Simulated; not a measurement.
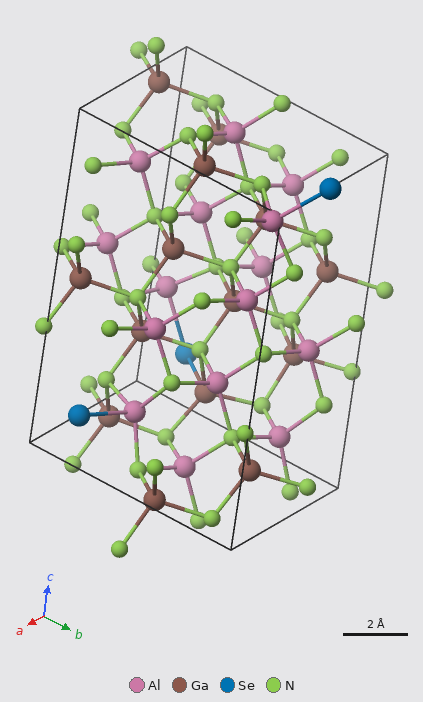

*The structure (ball-and-stick view of the cell of the calculation, seen slightly off an axis; bonded neighbours outside the cell are drawn too). An atom can appear more than once, as a periodic image.*

**Single-point calculation, with input and output: Al12Ga12SeN23 (part 1 of 2)**

Al12Ga12SeN23 (defect cell, 48 atoms in the cell), computed with DFT PBE, scalar-relativistic, plane waves, PAW, spin-polarised.

The structure derives from a Materials Project entry.

Input
```yaml
crystal:
  lattice:
    - [-4.717924, 2.723895, 5.096894]
    - [4.717924, -2.723895, 5.096894]
    - [4.717924, 8.171684, -5.096893]
  atoms:
    - { symbol: Al, position: [0.502874981, 0.5054640233, -0.001515053] }
    - { symbol: Al, position: [0.9853888398, 0.9576426743, -0.031572093] }
    - { symbol: Al, position: [0.7738407856, 0.3600000456, 0.1667940382], spin: 0.02 }
    - { symbol: Al, position: [0.3363146255, 0.846153666, 0.1668025233] }
    - { symbol: Al, position: [0.1837746851, 0.1560530065, 0.3651484654] }
    - { symbol: Al, position: [0.6711897555, 0.6737860957, 0.3351171342] }
    - { symbol: Al, position: [0.5044230934, 0.9971078681, 0.5045242181] }
    - { symbol: Al, position: [1.0002127394, 0.4984530584, 0.5015527958] }
    - { symbol: Al, position: [0.8301377954, 0.8259670234, 0.6604851357] }
    - { symbol: Al, position: [0.3364552411, 0.3322803019, 0.6731108372] }
    - { symbol: Al, position: [0.1667016355, 0.6593942745, 0.8290785201] }
    - { symbol: Al, position: [0.6654593246, 0.1636967576, 0.8320471604] }
    - { symbol: Ga, position: [0.2924020756, 0.4562766922, 0.1668214193] }
    - { symbol: Ga, position: [0.75132829, 0.9196945697, 0.1667990855], spin: 0.01 }
    - { symbol: Ga, position: [0.5798591794, 0.2520654942, 0.3377833978] }
    - { symbol: Ga, position: [0.0857733035, 0.7448047671, 0.3339294344] }
    - { symbol: Ga, position: [0.9135438778, 0.0823953318, 0.5028410684] }
    - { symbol: Ga, position: [0.4143370708, 0.5812326014, 0.5025015473] }
    - { symbol: Ga, position: [0.2475263369, 0.9137009, 0.6665652462] }
    - { symbol: Ga, position: [0.7477685778, 0.4139413786, 0.6670446524] }
    - { symbol: Ga, position: [0.5775019442, 0.7463529839, 0.8307666296] }
    - { symbol: Ga, position: [0.0786427065, 0.2455283951, 0.8311154812] }
    - { symbol: Ga, position: [0.9186549623, 0.5776526316, -0.0003166785] }
    - { symbol: Ga, position: [0.4089074663, 0.0810932487, -0.0041704272] }
    - { symbol: Se, position: [0.0548276422, 0.2336446246, 0.1667720772] }
    - { symbol: "N", position: [0.5547370002, 0.7278325333, 0.1668015406], spin: 0.01 }
    - { symbol: "N", position: [0.3962668613, 0.0562104239, 0.3406047882] }
    - { symbol: "N", position: [0.8932814527, 0.5651430127, 0.3410123766], spin: 0.01 }
    - { symbol: "N", position: [0.7232454957, 0.8905340243, 0.5008111816] }
    - { symbol: "N", position: [0.2260495934, 0.3919133788, 0.5099604255] }
    - { symbol: "N", position: [0.0554919767, 0.7209776155, 0.6663470966] }
    - { symbol: "N", position: [0.555943594, 0.2214247439, 0.6672508998] }
    - { symbol: "N", position: [0.3892409479, 0.5565225313, 0.832790383] }
    - { symbol: "N", position: [0.8828761768, 0.0487465957, 0.8236295335] }
    - { symbol: "N", position: [0.7190636128, 0.3909312721, -0.0074220424], spin: 0.01 }
    - { symbol: "N", position: [0.2224762747, 0.8824118162, -0.0070026243] }
    - { symbol: "N", position: [0.316200109, 0.3152944644, -0.0081811936], spin: 0.01 }
    - { symbol: "N", position: [0.8081891356, 0.8046395379, -0.0034752131] }
    - { symbol: "N", position: [0.6330492058, 0.1439033357, 0.166813842] }
    - { symbol: "N", position: [0.1519595612, 0.661981064, 0.1668065161] }
    - { symbol: "N", position: [0.9784679112, 0.9749501111, 0.3370796924] }
    - { symbol: "N", position: [0.4912125402, 0.4903044054, 0.3418110955], spin: 0.01 }
    - { symbol: "N", position: [0.3159714632, 0.8136118866, 0.5017623837] }
    - { symbol: "N", position: [0.8146055677, 0.3139238459, 0.5007232145] }
    - { symbol: "N", position: [0.6479863222, 0.6456020937, 0.6670770579] }
    - { symbol: "N", position: [0.1477187173, 0.1453343636, 0.6665349843] }
    - { symbol: "N", position: [0.9810177159, 0.4786625301, 0.8318482935] }
    - { symbol: "N", position: [0.4806812998, 0.9799926373, 0.832876171] }
magnetization:
  spin_polarized: true
basis:
  ecutwfc: 420
  fft_grid_basis: typed
kpoints:
  mp_grid: { grid: [2, 2, 2] }
hamiltonian:
  xc: pbe
  pseudopotentials: { kind: paw }
scf:
  occupations: { method: gaussian, width: 0.05 }
  n_extra_bands: 18
output:
  forces: true
  stress: false
  eigenvalues: true
  bader: false
  write_density: false
  volumetric_format: npy
  populations: true
  band_densities:
    - { e_range: [-0.25, 0.25] }
    - { e_range: [-1.2, 0.0] }
    - { e_range: [0.0, 1.2] }
  dos:
    e_range: [-30, 8]
    de: 0.02
    method: { smearing: { sigma: 0.03, scheme: gaussian } }
    projected: { site_lists: { Al: [Al], Ga: [Ga], "N": ["N"], Se: [Se] } }
checkpoint:
  read: start.run
  write: ck
  compress: false
  write_wavefunctions: false
  write_every: 100000
```

Hardware: 4 threads of Arm Neoverse V1, 24 GiB of memory available, shared host.

Command:
```bash
dft run input.yaml --threads 4 --pin off --max-ram 10240MiB --backend cpu --events-out ev --progress --plain --runs-dir out
```

What the program printed
```
Warning: the band count 180 (scf.n_extra_bands) hosts the net moment |M| = 0.0800 μB (N_el = 323) but caps the reachable moment at 2·n_bands − N_el = 37.0000 μB, below the 210 bands that the automatic rule leaves for it — a moment growing past the seed, or the majority channel's smearing tail, pins there with fewer empty majority states than that count leaves; raise or omit scf.n_extra_bands unless the cap is intended
Warning: checkpoint.read: spin seed differs: saved 0a76acf5859a…, current 8ab3babea95a…; the loaded state replaces the seed-built initial guess (but the starting_ns of a DFT+U solve that opens without the state's occupation matrices), so the run may converge into the producing seed's basin, or, where the symmetry group that follows from this deck's starting moments and starting_ns does not hold the saved magnetisation, lose that magnetisation at its first build. Where atoms have moved since the state was saved, this difference can also decide whether moments are moved with them. A self-consistent run of this deck without the state starts from its starting moments and, under a DFT+U term, its starting_ns
scf.n_extra_bands = 18 over 162 filled bands (N_el = 323.0): the run solves 180 bands
Engine: dft, aarch64-unknown-linux-gnu
Pseudopotentials: kind: paw
Pseudopotential: Al, paw, valence charge 3, recommended cutoff 420 eV (normal), Al.paw
Pseudopotential: Ga, paw, valence charge 13, recommended cutoff 420 eV (normal), Ga.paw
Pseudopotential: Se, paw, valence charge 16, recommended cutoff 420 eV (normal), Se.paw
Pseudopotential: N, paw, valence charge 5, recommended cutoff 420 eV (normal), N.paw
Functional definition: PBE
  parameter kappa = 0.804
  parameter beta = 0.06672455060314922
  exchange = pbe_x(kappa = kappa, mu = beta*pi^2/3)
  correlation = pbe_c(beta = beta)
Crystal: 48 atoms, lattice volume = 524.007 Å³
Basis set: ecut = 420 eV, 10241 PW (Γ), exchange–correlation on 100×100×144 points (8 copies of the dense FFT grid, shifted against one another)
Bands: 180, of which v1, the nominal top of the filled ones, is band 162 counted from 1 (161 counted from 0)
Symmetry: 1 space group operations
Space group: P1 (ITA 1), of the structure as read, at distance tolerance 8.1e-5 Å
Magnetic group: BNS 1.1 (UNI 1), of the structure as read, at distance tolerance 8.1e-5 Å
k-points: 8
Non-local potential: Al, projectors of the file, l = 0: 2, l = 1: 2, l = 2: 1
Non-local potential: Ga, projectors of the file, l = 0: 2, l = 1: 2, l = 2: 3, l = 3: 1
Non-local potential: Se, projectors of the file, l = 0: 2, l = 1: 2, l = 2: 3, l = 3: 1
Non-local potential: N, projectors of the file, l = 0: 2, l = 1: 2, l = 2: 1
PAW form: soft (Blöchl's): semilocal exchange-correlation on the pseudo side does not see the compensation charge
PAW one-centre angular grid: Al, 110 points (default); XC on 64 Gauss nodes
PAW one-centre angular grid: Ga, 590 points (default); XC on 64 Gauss nodes
PAW one-centre angular grid: Se, 590 points (default); XC on 64 Gauss nodes
PAW one-centre angular grid: N, 110 points (default); XC on 64 Gauss nodes
Initial density: read from a saved state, or passed on in memory by an earlier SCF of this step, an earlier step, the calling program or the single point that the run made first
Stability of the state it starts from, as read at its close in the collinear treatment: not read negative (Ritz values of 1 − χ₀K, real part plus size of imaginary part, from 0.41 to 0.56, by its mixing steps under no symmetry); its run was given moments
Starting moments: Σ|m| = 0.08 μB on 7 of 48 sites; this step starts from the density that it was given
Initial wavefunctions: pseudopotential atomic-orbital guess
Functional: x = pbe(κ = 0.804, μ = 0.2195149727645171), c = pbe(β = 0.06672455060314922)
iter 1 solved again at ethr=3.11e-8 eV; its pass at ethr=3.10e-3 eV (dr2=1.01e-4 eV) is discarded
SCF iter   1: F=—  HF=-66185.211818 eV  |F-HF|=—  |Δ(HF+E_count)|=         —  Δρ=4.71e-7 (↑4.71e-7 ↓3.86e-7)  dr2=3.28e-9  dr2_m=1.25e-10  M=0.512 μB ∫|m|=0.567 μB  β_m=0.30  ethr=3.11e-8  ⟨swp⟩=3.9  Hψ=20619  notcnv=0
eigensolver tolerance schedule: the retry pair's looser diagonalisation over-reported the residual by 30598.25 of it (diagonalisation noise at 0.44 of the residual, at the tolerance the schedule requests for it); recorded, not acted on — ethr = c·dr2/N_el stays at c = 1.0e-1
preconditioner: auto → Resta (q_TF=auto, 2.517 Å⁻¹)  ε∞=5.2  [insulator: Δε(μ)=0.101 eV  Ē_g=13.975 eV  σ=0.050 eV  W_gap=0.85  n_scr=134 (ndim 8)  ℏωp=28.7 eV  f_vac=0.000  D(μ)=1.66/eV (n_scr^D=2)  ε∞_Penn≈5.2]
spin=Collinear: Resta preconditioning applied to the charge; magnetization (m = ρ↑ − ρ↓) channel mixes plain (no charge-response kernel on spin).
SCF iter   2: F=—  HF=-66185.212230 eV  |F-HF|=—  |Δ(HF+E_count)|=   4.12e-4  Δρ=1.93e-7 (↑1.79e-7 ↓1.93e-7)  dr2=6.37e-10  dr2_m=4.84e-11  M=0.512 μB ∫|m|=0.567 μB  β_m=0.34  ethr=1.02e-12  ⟨swp⟩=7.6  Hψ=11695  notcnv=0
SCF iter   3: F=-66185.212230 eV  HF=-66185.212230 eV  |F-HF|=5.82e-11  |Δ(HF+E_count)|=  7.28e-11  Δρ=1.21e-7 (↑1.11e-7 ↓1.21e-7)  dr2=2.45e-10  dr2_m=2.49e-11  M=0.512 μB ∫|m|=0.567 μB  ethr=1.00e-12  ⟨swp⟩=1.0  Hψ=6563  notcnv=0
SCF 1 converged in 3 iterations: F = -66185.212230 eV  dr2 = 2.45e-10
  greatest PAW one-centre occupation: 1.000 electrons in one spin orbital (limit 2), on the Se atom at site 24 (counted from 0), in its partial waves of l = 2
NSCF: frozen V_eff on 8 k-points
SCF converged after 3 iterations
Magnetization: 0.5125 μB (161.7562 up, 161.2438 down)
Absolute magnetization: 0.5632 μB (∫|ρ↑−ρ↓|, with the PAW one-centre terms)
Spin contamination: 0.0231 ħ² per cell (⟨S²⟩ above its minimum at these occupations)
Per-site moments (μB) at R_I (Å): [(0.003548539521679319, 0.7745408029328001), (0.0005246803850687772, 0.763150316987577), (0.017430062042773635, 0.7692333907132298), (0.0019906050041678535, 0.7748264145035898), (0.0005249196532523704, 0.7632212984730302), (0.003547494236379442, 0.7745332183087589), (0.0005830386215260095, 0.7709437642398436), (0.00184320141438681, 0.7764665144902662), (0.0005407709535523764, 0.7717450867979844), (0.0005405342537867903, 0.7717593335197436), (0.0005830335242374078, 0.7709713317507942), (0.0018426809624320552, 0.7764756277004833), (0.0011911287591362186, 0.7847465224891071), (0.005267526247501284, 0.8012105324983295), (-3.4675645053230295e-5, 0.7950731220158895), (0.001059552376992053, 0.7964518316056617), (0.0008880653503764984, 0.794845683749239), (0.004034609369556557, 0.7927413671934096), (0.0003959985477085242, 0.7947375668244074), (0.0003956328725065473, 0.7947341716069172), (0.000887594479482499, 0.7948327021659387), (0.004035168269152853, 0.7927534257263603), (0.0010592494484163756, 0.7964450613716408), (-3.6054155607931126e-5, 0.7950718446780128), (0.00012034800765519831, 0.9524297487753388), (0.009702954009515308, 0.7854560439841627), (-9.778991840660011e-6, 0.7648306249183255), (0.012751977927403627, 0.7725704655545117), (0.0006709064885638478, 0.7709437642398436), (0.00252333266190556, 0.765194671513904), (-0.0005501327562812515, 0.7800770015819336), (-0.0005490263342092214, 0.7800693861660488), (0.0006711125478578229, 0.7709713317507942), (0.0025235843021659946, 0.7652465492884153), (0.012755457865912612, 0.7725702883084117), (-1.1006596156505988e-5, 0.7648836587351785), (0.007301758600546584, 0.778760280093646), (0.0005759385530940879, 0.763150316987577), (0.0036102906305566784, 0.7692333907132298), (0.0008546083371360506, 0.7748264145035898), (0.0005739588276178533, 0.7632212984730302), (0.007299378119828083, 0.7787106928611672), (0.0025808760866247882, 0.7763558824003274), (0.0008396146189575774, 0.7764665144902662), (-0.00017330119975759165, 0.7764731397348478), (-0.0001715682251865606, 0.7764675223216639), (0.002580094390336434, 0.7763554821745072), (0.0008393555458715187, 0.7764756277004833)]
Free energy (F): -66185.212230 eV
Harris-Foulkes:  -66185.212230 eV  (|F-HF|=5.82e-11)
Internal energy: -66185.210152 eV  (E = F + TS)
E sigma→0 (E₀):  -66185.211191 eV
Entropy (-TS):   -0.002078 eV (-0.043 meV/atom)
Fermi energy:    12.906078 eV
--- Per-component energies (eV) ---
  E_band       = -220.646701
  E_kinetic    = 4898.926190
  E_local      = -32385.364505  (includes V_loc(G=0)·N_el)
  E_nonlocal   = 5720.132557
  E_hartree    = 14885.993056
  E_xc         = -2824.385875
  E_vxc        = -2943.703067  (∫ρ·V_xc dr)
  E_paw        = -34367.499072  (= ΣΔE_a)
  E_vpaw       = -5282.624687  (= ΣTr[D̂ρ^β])
  E_aug_tail   = 0.000756  (compensation charges beyond the density's cutoff)
  E_ewald      = -22113.013260
  E_smearing   = -0.002078  (= −TS)
  E_closure    = -0.000000  (closes the sum)
  Σ components = -66185.212230   (vs F -66185.212230, Δ=0.00e0)
```

The run behind this (48 atoms in its input, 3 SCF iterations) took 2.6 min of wall time on 4 threads of Arm Neoverse V1. The machine was shared, and the program was a development build.
